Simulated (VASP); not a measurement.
# Electron bands of CdSe, by element

CdSe in the cubic space group Fm3̄m; a = 5.748 Å. Computed with TB-mBJ in VASP (a plane-wave cutoff of 350 eV and 6 × 6 × 6 k-points). The size of the dots shows how much of each state lies on each element, as shares of the weight projected on atoms.

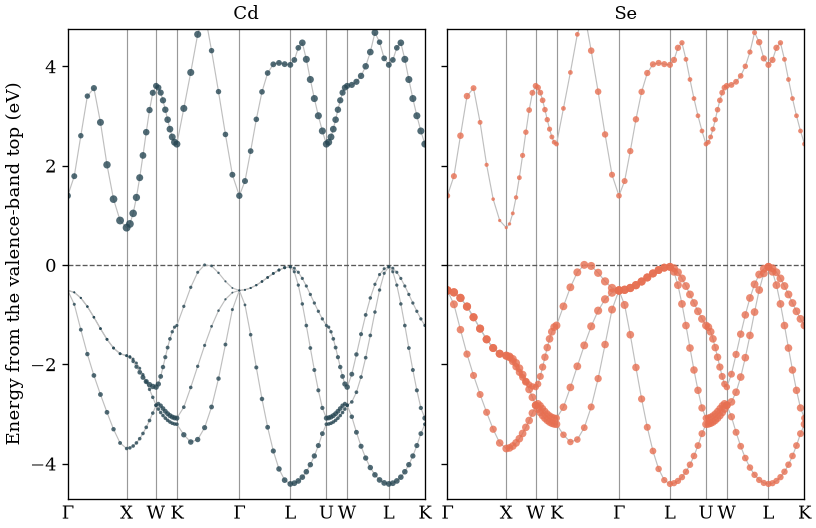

At the valence-band top, between K and Γ (about 44 % of the way from K), 88 % of the weight lies on Se and 12 % on Cd. At the conduction-band bottom, at X, 86 % of the weight lies on Cd and 14 % on Se. Along this path the valence-band top lies between K and Γ (about 44 % of the way from K) and the conduction-band bottom at X. That makes an indirect gap of 0.75 eV. Vertical transitions start at 1.91 eV, at Γ. The run leaves out spin–orbit coupling, which splits some of these bands by up to a few tenths of an eV. CdSe normally takes another structure (P6₃mc).

The run (VASP, SCF and bands, TB-mBJ, CdSe, 2 atoms, k-mesh 6×6×6, cutoff 350 eV) took 45 s on 4 MPI ranks of AMD EPYC 7R43 (Zen 3), shared host.
